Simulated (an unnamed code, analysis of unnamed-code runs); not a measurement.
# The vacancy V_Na in Na2WO4 (Fd-3m) at charge −1

One charge state (−1) of a vacancy in Na2WO4 (Fd-3m), run in a cell of 56 host atoms with 1 Na taken out.

Calculated with the unnamed code; plane-wave PAW DFT, PBEsol; relaxation and single points of a defect supercell at fixed charge in a uniform background.

### Step 1. The structure

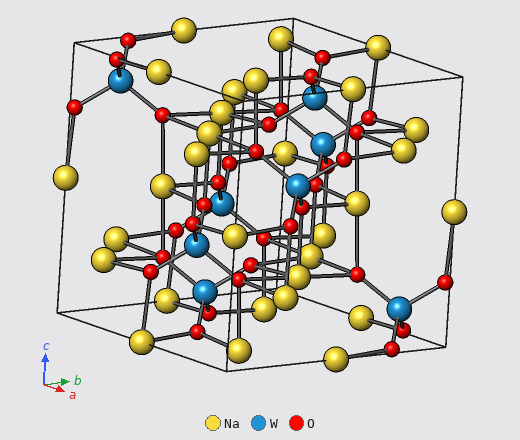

The cell as given, slightly off an axis (sodium yellow, tungsten blue, oxygen red). Some periodic images of atoms are drawn too.

The cell holds 55 atoms: 15 Na, 8 W and 32 O. Its edges and angles: a = 9.109 Å, b = 9.109 Å, c = 9.109 Å, α = 90.0°, β = 90.0°, γ = 90.0°. It derives from Na2WO4 (space group Fd-3m). Nearest the centre at fractional (0.875, 0.375, 0.625): O46 at 2.39 Å, O38 at 2.39 Å, O27 at 2.39 Å, O42 at 2.39 Å, O54 at 2.39 Å, O28 at 2.39 Å, Na3 at 3.22 Å, Na14 at 3.22 Å. The cell carries charge −1.

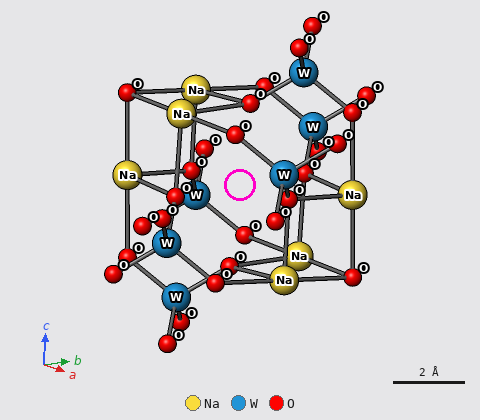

The atoms within 5 Å of the centre. A ring marks the centre wherever it is empty.

Known beforehand: the electronic dielectric constant, 2.87, and the static one, 6.09, from a response run on this crystal (DFPT, PBEsol) at that run's own cell.

The cell's shortest repeat is 9.1 Å.

### Step 2. Relaxation, PBEsol

Random displacements of about 0.05 Å break the site symmetry at the start, so that the relaxation can reach a distorted minimum if there is one. Forces are taken at the zone centre alone. The cell holds 1 electron more than the neutral one, with a uniform background that keeps it neutral on the whole.

The input, qm1.relax_smeared/input.yaml:

```yaml
crystal:
  lattice:
    - [9.1091061, 0.0, 0.0]
    - [0.0, 9.1091061, 0.0]
    - [0.0, 0.0, 9.1091061]
  atoms:
    - { symbol: Na, position: [0.125, 0.375, 0.375] }
    - { symbol: Na, position: [0.125, 0.875, 0.875] }
    - { symbol: Na, position: [0.625, 0.375, 0.875] }
    - { symbol: Na, position: [0.625, 0.875, 0.375] }
    - { symbol: Na, position: [0.375, 0.125, 0.375] }
    - { symbol: Na, position: [0.375, 0.625, 0.875] }
    - { symbol: Na, position: [0.875, 0.125, 0.875] }
    - { symbol: Na, position: [0.875, 0.625, 0.375] }
    - { symbol: Na, position: [0.375, 0.375, 0.125] }
    - { symbol: Na, position: [0.375, 0.875, 0.625] }
    - { symbol: Na, position: [0.875, 0.375, 0.625] }
    - { symbol: Na, position: [0.875, 0.875, 0.125] }
    - { symbol: Na, position: [0.125, 0.125, 0.125] }
    - { symbol: Na, position: [0.125, 0.625, 0.625] }
    - { symbol: Na, position: [0.625, 0.125, 0.625] }
    - { symbol: Na, position: [0.625, 0.625, 0.125] }
    - { symbol: W, position: [0.25, 0.25, 0.75] }
    - { symbol: W, position: [0.25, 0.75, 0.25] }
    - { symbol: W, position: [0.75, 0.25, 0.25] }
    - { symbol: W, position: [0.75, 0.75, 0.75] }
    - { symbol: W, position: [0.0, 0.0, 0.5] }
    - { symbol: W, position: [0.0, 0.5, 0.0] }
    - { symbol: W, position: [0.5, 0.0, 0.0] }
    - { symbol: W, position: [0.5, 0.5, 0.5] }
    - { symbol: O, position: [0.36328797, 0.13671203, 0.63671203] }
    - { symbol: O, position: [0.36328797, 0.63671203, 0.13671203] }
    - { symbol: O, position: [0.86328797, 0.13671203, 0.13671203] }
    - { symbol: O, position: [0.86328797, 0.63671203, 0.63671203] }
    - { symbol: O, position: [0.13671203, 0.36328797, 0.63671203] }
    - { symbol: O, position: [0.13671203, 0.86328797, 0.13671203] }
    - { symbol: O, position: [0.63671203, 0.36328797, 0.13671203] }
    - { symbol: O, position: [0.63671203, 0.86328797, 0.63671203] }
    - { symbol: O, position: [0.13671203, 0.13671203, 0.86328797] }
    - { symbol: O, position: [0.13671203, 0.63671203, 0.36328797] }
    - { symbol: O, position: [0.63671203, 0.13671203, 0.36328797] }
    - { symbol: O, position: [0.63671203, 0.63671203, 0.86328797] }
    - { symbol: O, position: [0.36328797, 0.36328797, 0.86328797] }
    - { symbol: O, position: [0.36328797, 0.86328797, 0.36328797] }
    - { symbol: O, position: [0.86328797, 0.36328797, 0.36328797] }
    - { symbol: O, position: [0.86328797, 0.86328797, 0.86328797] }
    - { symbol: O, position: [0.38671203, 0.11328797, 0.11328797] }
    - { symbol: O, position: [0.38671203, 0.61328797, 0.61328797] }
    - { symbol: O, position: [0.88671203, 0.11328797, 0.61328797] }
    - { symbol: O, position: [0.88671203, 0.61328797, 0.11328797] }
    - { symbol: O, position: [0.11328797, 0.38671203, 0.11328797] }
    - { symbol: O, position: [0.11328797, 0.88671203, 0.61328797] }
    - { symbol: O, position: [0.61328797, 0.38671203, 0.61328797] }
    - { symbol: O, position: [0.61328797, 0.88671203, 0.11328797] }
    - { symbol: O, position: [0.11328797, 0.11328797, 0.38671203] }
    - { symbol: O, position: [0.11328797, 0.61328797, 0.88671203] }
    - { symbol: O, position: [0.61328797, 0.11328797, 0.88671203] }
    - { symbol: O, position: [0.61328797, 0.61328797, 0.38671203] }
    - { symbol: O, position: [0.38671203, 0.38671203, 0.38671203] }
    - { symbol: O, position: [0.38671203, 0.88671203, 0.88671203] }
    - { symbol: O, position: [0.88671203, 0.38671203, 0.88671203] }
    - { symbol: O, position: [0.88671203, 0.88671203, 0.38671203] }
  supercell: [1, 1, 1]
  defects: [{ vacancy: 10 }]
total_charge: -1
basis:
  ecutwfc: 420
  xc_grid: 2
hamiltonian:
  xc: pbesol
kpoints:
  mp_grid: { grid: [1, 1, 1] }
scf:
  occupations: { method: fermi_dirac, width: 0.01 }
  max_iter: 100
output:
  forces: true
  charged_corrections: { epsilon: 2.87, static_epsilon: 6.09 }
relax:
  f_tol: 0.01
  max_steps: 80
  random_displacement: { amplitude: 0.05, seed: 202 }
checkpoint:
  write: "../qm1.relax_smeared.run"
  compress: false
  write_wavefunctions: true
  write_every: 100000
```

Started as:

```console
$ dft run input.yaml --threads 4 --pin off --max-ram 7536MiB --backend cpu --events-out ev --progress --plain --runs-dir out
```

Numbers of over 12 decimals in the logs are rounded to 6 here.

What it wrote:

```text
[... repeated set-up lines and file paths are left out, and long positions are rounded to six places ...]
Engine: dft, aarch64-unknown-linux-gnu
Pseudopotentials: kind: paw
Pseudopotential: Na, paw, valence charge 9, recommended cutoff 420 eV (normal), Na.paw
Pseudopotential: W, paw, valence charge 14, recommended cutoff 420 eV (normal), W.paw
Pseudopotential: O, paw, valence charge 6, recommended cutoff 420 eV (normal), O.paw
Functional definition: PBEsol
  exchange = pbesol_x
  correlation = pbesol_c
Crystal: 55 atoms, lattice volume = 755.835 Å³
Basis set: ecut = 420 eV, 14771 PW (Γ), exchange–correlation on 128×128×128 points (8 copies of the dense FFT grid, shifted against one another)
Bands: 275, of which v1, the nominal top of the filled ones, is band 220 counted from 1 (219 counted from 0)
Symmetry: 1 space group operations
k-points: 1
Non-local potential: Na, projectors of the file, l = 0: 3, l = 1: 2, l = 2: 1
Non-local potential: W, projectors of the file, l = 0: 3, l = 1: 2, l = 2: 2, l = 3: 1
Non-local potential: O, projectors of the file, l = 0: 2, l = 1: 2, l = 2: 1
PAW form: soft (Blöchl's): semilocal exchange-correlation on the pseudo side does not see the compensation charge
PAW frozen core: Na, regenerated for the run's functional, and the local potential with it (the file was generated under x = pbe(κ = 0.804, μ = 0.219515), c = pbe(β = 0.066725))
PAW frozen core: W, regenerated for the run's functional, and the local potential with it (the file was generated under x = pbe(κ = 0.804, μ = 0.219515), c = pbe(β = 0.066725))
PAW frozen core: O, regenerated for the run's functional, and the local potential with it (the file was generated under x = pbe(κ = 0.804, μ = 0.219515), c = pbe(β = 0.066725))
PAW one-centre angular grid: Na, 110 points (default); XC on 64 Gauss nodes
PAW one-centre angular grid: W, 590 points (default); XC on 64 Gauss nodes
PAW one-centre angular grid: O, 110 points (default); XC on 64 Gauss nodes
Initial density: superposition of atomic densities (neutral atoms scaled as one to the charged cell's electrons: chi_scale 0, normalization atom), corrected by the library's trained network
Initial wavefunctions: pseudopotential atomic-orbital guess
Functional: x = pbesol(κ = 0.804, μ = 0.123457), c = pbesol(β = 0.046)
SCF iter   1: F=—  HF=-122166.782222 eV  |F-HF|=—  |Δ(HF+E_count)|=         —  Δρ=1.72e-2  dr2=1.98e0  ethr=1.77e-3  ⟨swp⟩=6.0  Hψ=931  notcnv=0  defer=31
preconditioner: auto → Resta (q_TF=auto, 2.493 Å⁻¹)  ε∞=3.5  [insulator: Δε(μ)=4.427 eV  Ē_g=15.965 eV  σ=0.010 eV  W_gap=1.00  n_scr=202 (ndim 8)  ℏωp=25.1 eV  f_vac=0.063  D(μ)=0.00/eV (n_scr^D=0)  ε∞_Penn≈3.5]
SCF iter   2: F=—  HF=-122166.375643 eV  |F-HF|=—  |Δ(HF+E_count)|=   4.07e-1  Δρ=6.49e-3  dr2=3.70e-1  ethr=4.50e-4  ⟨swp⟩=2.0  Hψ=439  notcnv=0  defer=47
SCF iter   3: F=—  HF=-122166.301193 eV  |F-HF|=—  |Δ(HF+E_count)|=   7.45e-2  Δρ=1.97e-3  dr2=3.39e-2  ethr=8.40e-5  ⟨swp⟩=3.0  Hψ=340  notcnv=0  defer=47
SCF iter   4: F=—  HF=-122166.292663 eV  |F-HF|=—  |Δ(HF+E_count)|=   8.53e-3  Δρ=7.93e-4  dr2=6.64e-3  ethr=7.70e-6  ⟨swp⟩=3.0  Hψ=416  notcnv=0  defer=47
SCF iter   5: F=—  HF=-122166.291804 eV  |F-HF|=—  |Δ(HF+E_count)|=   8.60e-4  Δρ=5.21e-4  dr2=2.35e-3  ethr=1.51e-6  ⟨swp⟩=2.0  Hψ=361  notcnv=0  defer=47
SCF iter   6: F=—  HF=-122166.298550 eV  |F-HF|=—  |Δ(HF+E_count)|=   6.75e-3  Δρ=1.15e-4  dr2=9.58e-5  ethr=5.34e-7  ⟨swp⟩=2.0  Hψ=378  notcnv=0  defer=47
SCF iter   7: F=—  HF=-122166.298591 eV  |F-HF|=—  |Δ(HF+E_count)|=   4.10e-5  Δρ=9.09e-5  dr2=6.06e-5  ethr=2.18e-8  ⟨swp⟩=2.0  Hψ=356  notcnv=0  defer=47
SCF iter   8: F=-122166.298591 eV  HF=-122166.298591 eV  |F-HF|=1.00e-7  |Δ(HF+E_count)|=   6.19e-7  Δρ=1.81e-5  dr2=2.11e-6  ethr=5.68e-10  ⟨swp⟩=3.0  Hψ=978  notcnv=0
SCF 1 converged in 8 iterations: F = -122166.298591 eV  dr2 = 2.11e-6
  greatest PAW one-centre occupation: 1.000 electrons in one spin orbital (limit 2), on the W atom at site 20 (counted from 0), in its partial waves of l = 0
relax step   1: F+E_penalty+E_count = -122166.29859068 eV  Δ(F+E_penalty+E_count) = +0.000e0 eV  max|allowed force component| = 5.537e0 eV/Å  Δτ_max = 0.0000 Å  (8 SCF iters, dr2 threshold 2.50e-6 eV, accepted)
[... the SCF cycles and remarks between the steps are left out from here to the last step ...]
relax step   2: F+E_penalty+E_count = -122167.83205187 eV  Δ(F+E_penalty+E_count) = -1.533e0 eV  max|allowed force component| = 7.134e-1 eV/Å  Δτ_max = 0.1805 Å  (7 SCF iters, dr2 threshold 1.00e-4 eV, accepted)
relax step   3: F+E_penalty+E_count = -122167.96365008 eV  Δ(F+E_penalty+E_count) = -1.316e-1 eV  max|allowed force component| = 3.467e-2 eV/Å  Δτ_max = 0.1023 Å  (6 SCF iters, dr2 threshold 3.18e-5 eV, accepted)
relax step   4: F+E_penalty+E_count = -122167.96365750 eV  Δ(F+E_penalty+E_count) = -7.428e-6 eV  max|allowed force component| = 3.530e-2 eV/Å  Δτ_max = 0.0000 Å  (6 SCF iters, accepted)
SCF iter   1: F=—  HF=-122167.959725 eV  |F-HF|=—  |Δ(HF+E_count)|=         —  Δρ=6.26e-4  dr2=1.98e-3  ethr=8.08e-6  ⟨swp⟩=5.0  Hψ=556  notcnv=0  defer=46
SCF iter   2: F=—  HF=-122167.959367 eV  |F-HF|=—  |Δ(HF+E_count)|=   3.58e-4  Δρ=3.56e-4  dr2=5.32e-4  ethr=4.51e-7  ⟨swp⟩=1.0  Hψ=317  notcnv=0  defer=46
SCF iter   3: F=—  HF=-122167.959256 eV  |F-HF|=—  |Δ(HF+E_count)|=   1.12e-4  Δρ=1.74e-4  dr2=2.03e-4  ethr=1.21e-7  ⟨swp⟩=2.0  Hψ=374  notcnv=0  defer=46
SCF iter   4: F=—  HF=-122167.959201 eV  |F-HF|=—  |Δ(HF+E_count)|=   5.52e-5  Δρ=2.30e-5  dr2=2.87e-6  ethr=4.62e-8  ⟨swp⟩=2.0  Hψ=384  notcnv=0  defer=46
SCF iter   5: F=—  HF=-122167.964143 eV  |F-HF|=—  |Δ(HF+E_count)|=   4.94e-3  Δρ=2.87e-5  dr2=5.33e-6  ethr=6.53e-10  ⟨swp⟩=4.0  Hψ=615  notcnv=0  defer=46
SCF iter   6: F=—  HF=-122167.964143 eV  |F-HF|=—  |Δ(HF+E_count)|=   4.11e-8  Δρ=1.11e-5  dr2=8.62e-7  ethr=6.53e-10  ⟨swp⟩=2.0  Hψ=382  notcnv=0  defer=46
SCF iter   7: F=—  HF=-122167.964144 eV  |F-HF|=—  |Δ(HF+E_count)|=   5.72e-7  Δρ=7.96e-6  dr2=5.14e-7  ethr=1.96e-10  ⟨swp⟩=2.0  Hψ=429  notcnv=0  defer=46
SCF iter   8: F=-122167.964144 eV  HF=-122167.964144 eV  |F-HF|=3.34e-8  |Δ(HF+E_count)|=   6.02e-8  Δρ=2.14e-6  dr2=4.81e-8  ethr=2.27e-11  ⟨swp⟩=3.0  Hψ=906  notcnv=0
SCF 5 converged in 8 iterations: F = -122167.964144 eV  dr2 = 4.81e-8
relax step   5: F+E_penalty+E_count = -122167.96414364 eV  Δ(F+E_penalty+E_count) = -4.861e-4 eV  max|allowed force component| = 2.329e-3 eV/Å  Δτ_max = 0.0091 Å  (8 SCF iters, accepted)
NSCF: frozen V_eff on 1 k-points
the band table was solved once a step of the walk had ended and its energy, with any forces and stress, was formed, with the checks that follow a solve (1060 applications of the Hamiltonian). They found nothing against the state; [...]
SCF converged after 8 iterations
Free energy (F): -122167.964144 eV
Harris-Foulkes:  -122167.964144 eV  (|F-HF|=3.34e-8)
Internal energy: -122167.964144 eV  (E = F + TS)
E sigma→0 (E₀):  -122167.964144 eV
Fermi energy:    6.673750 eV
--- Per-component energies (eV) ---
  E_band       = -5719.942554
  E_kinetic    = 10985.956343
  E_local      = -40165.696977  (includes V_loc(G=0)·N_el)
  E_nonlocal   = 3308.203389
  E_hartree    = 14256.837372
  E_xc         = -5019.266066
  E_vxc        = -5629.532826  (∫ρ·V_xc dr)
  E_paw        = -76159.372926  (= ΣΔE_a)
  E_vpaw       = -2732.628537  (= ΣTr[D̂ρ^β])
  E_aug_tail   = 0.078909  (compensation charges beyond the density's cutoff)
  E_ewald      = -29378.428144
  E_core_change = 3.723957  (= ΣΔE_core)
  E_smearing   = -0.000000  (= −TS)
  E_closure    = -0.000000  (closes the sum)
  E_deformation_potential = -13.931421  (in the stress; not in F)
  Σ components = -122167.964144   (vs F -122167.964144, Δ=0.00e0)
--- Forces (eV/Å), atoms counted from 1 ---
  atom   1  Na     0.00014428    -0.00056716    -0.00037717
  atom   2  Na     0.00141141     0.00052656     0.00077388
  atom   3  Na     0.00041940     0.00025326    -0.00071193
  [... 3 atoms left out ...]
  atom   7  Na     0.00071229     0.00063390    -0.00052737
  atom   8  Na     0.00050052    -0.00060728     0.00021891
  [... 5 atoms left out ...]
  atom  14  Na    -0.00032884     0.00037127    -0.00010093
  [... 12 atoms left out ...]
  atom  27  O     -0.00110728    -0.00105882     0.00019851
  atom  28  O     -0.00073451    -0.00075409     0.00006472
  [... 9 atoms left out ...]
  atom  38  O     -0.00086654     0.00002613     0.00033728
  [... 3 atoms left out ...]
  atom  42  O     -0.00062826     0.00094566     0.00009215
  [... 3 atoms left out ...]
  atom  46  O      0.00107133     0.00078535    -0.00071803
  [... 7 atoms left out ...]
  atom  54  O      0.00028386     0.00054194    -0.00138371
  [... 1 atom left out ...]
  max |Σ_I F_I| component: 1.04e-4 eV/Å
--- Charged-cell corrections in eV (Makov–Payne, q = -1.000 e, ε = 6.090) ---
  F (periodic)     = -122167.964144  (uncorrected; the corrections below are reported, never added to it)
  E_corr1          = +0.368242  (monopole, q²α_M/2εL)
  F Makov-Payne    = -122167.595901  (F + E_corr1; no measured alignment; for a localised charge, not one spread in a band: unchecked)
  no potential alignment in this run, which stands beside a crystal: run the host's input off dft write-host-input, and read the two finished runs by dft place-levels (neither reads a slab, a wire or a sheet, whose cell leaves a vacuum)
--- Band table (eV) ---
  k-point 0: bands = ["-68.7719", "-68.7718", "-68.6424", "-68.6419", [... 267 left out ...] "14.2058", "14.2130", "14.2681", "14.2683"]
--- Relaxed structure (5 steps of the walk, 5 accepted, 0 SCFs on fresh bases) ---
  F+E_penalty+E_count = -122167.96414364 eV   max|allowed force component| = 2.329e-3 eV/Å
  atoms:
    - { symbol: Na, position: [0.114937, 0.369162, 0.384589] }
    - { symbol: Na, position: [0.123799, 0.874720, 0.872581] }
    - { symbol: Na, position: [0.635752, 0.380266, 0.863716] }
    [... 3 atoms left out ...]
    - { symbol: Na, position: [0.880911, 0.135105, 0.863747] }
    - { symbol: Na, position: [0.869749, 0.614297, 0.384525] }
    [... 5 atoms left out ...]
    - { symbol: Na, position: [0.635823, 0.135134, 0.618550] }
    [... 12 atoms left out ...]
    - { symbol: O, position: [0.861817, 0.650859, 0.637645] }
    - { symbol: O, position: [0.151505, 0.361223, 0.637711] }
    [... 9 atoms left out ...]
    - { symbol: O, position: [0.861826, 0.361145, 0.348003] }
    [... 3 atoms left out ...]
    - { symbol: O, position: [0.888960, 0.098600, 0.610597] }
    [... 3 atoms left out ...]
    - { symbol: O, position: [0.599195, 0.388256, 0.610563] }
    [... 7 atoms left out ...]
    - { symbol: O, position: [0.888882, 0.388243, 0.900294] }
    [... 1 atom left out ...]
```

The job ended after 24 s (4 threads of Arm Neoverse V1, shared host; peak memory 0.95 GiB; 87 s of CPU time).

The steps of the relaxation:

```tsv
step	energy less that of the first step (eV)	largest force component (eV/Å)
1	0.0000	5.5368
2	-1.5335	0.7134
3	-1.6651	0.0347
4	-1.6651	0.0353
5	-1.6656	0.0023
```

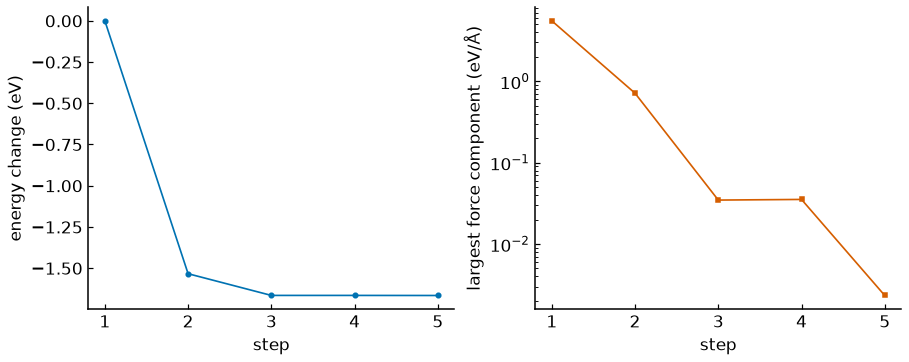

Energy and largest force along the relaxation.

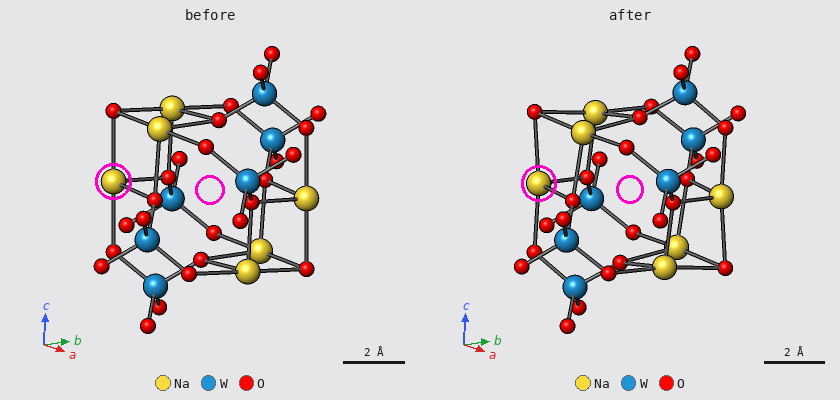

Before and after: the atoms that start within 5 Å of the centre. Na14, which moves most, is ringed if it is among them. A ring with no atom in it marks the empty centre.

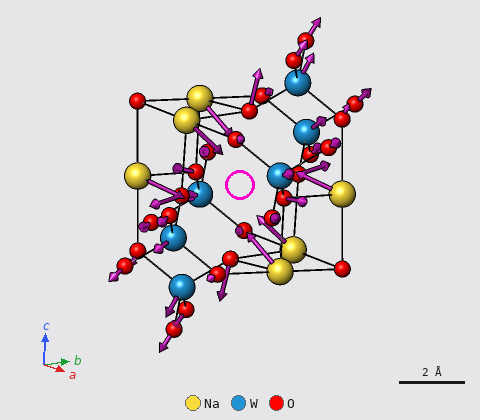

Displacements in the relaxation from the typed sites near the centre, exaggerated, the mean shift taken out; the longest in the cell stands for 0.14 Å. A ring marks the centre wherever it is empty.

The atoms that moved most (Å, from the sites as typed, ahead of the random displacement, the mean shift of all atoms taken out):

```tsv
atom	dx	dy	dz	length
Na14	0.095	0.095	-0.051	0.144
Na1	-0.095	-0.051	0.095	0.144
Na8	-0.051	-0.095	0.095	0.144
Na3	0.095	0.051	-0.095	0.143
Na13	-0.095	-0.094	0.050	0.143
Na7	0.051	0.095	-0.095	0.143
O54	0.016	0.017	0.132	0.134
O46	-0.132	0.017	-0.017	0.134
```

The largest force component ends at 0.0023 eV/Å, within the tolerance of 0.01 eV/Å. The energy fell by 1.67 eV, counted from the randomly displaced start.

The atoms nearest to the centre after the run:

```tsv
atom	distance (Å)
O54	2.514
O27	2.518
O46	2.519
O42	2.524
O28	2.524
O38	2.529
Na3	3.079
Na7	3.083
Na14	3.086
Na13	3.087
Na8	3.091
Na1	3.094
```

(Continued in part 2 of 2.)

[Logs are printed without paths, hosts, clocks, repeated set-up lines and the standing remarks that a program may print on its own settings, such as how far it seeks lower states.]

[Hosts, paths, dates, database ids (printed as entryN), source tags and the programs' standing remarks are cut or masked in the printed files.]

[A defect's name tells the site on which it was built; relaxed atoms can leave that site.]

[For some hosts the program warned that the k-mesh of the response run may be too coarse for force constants and the static dielectric constant; such warnings are not shown here.]
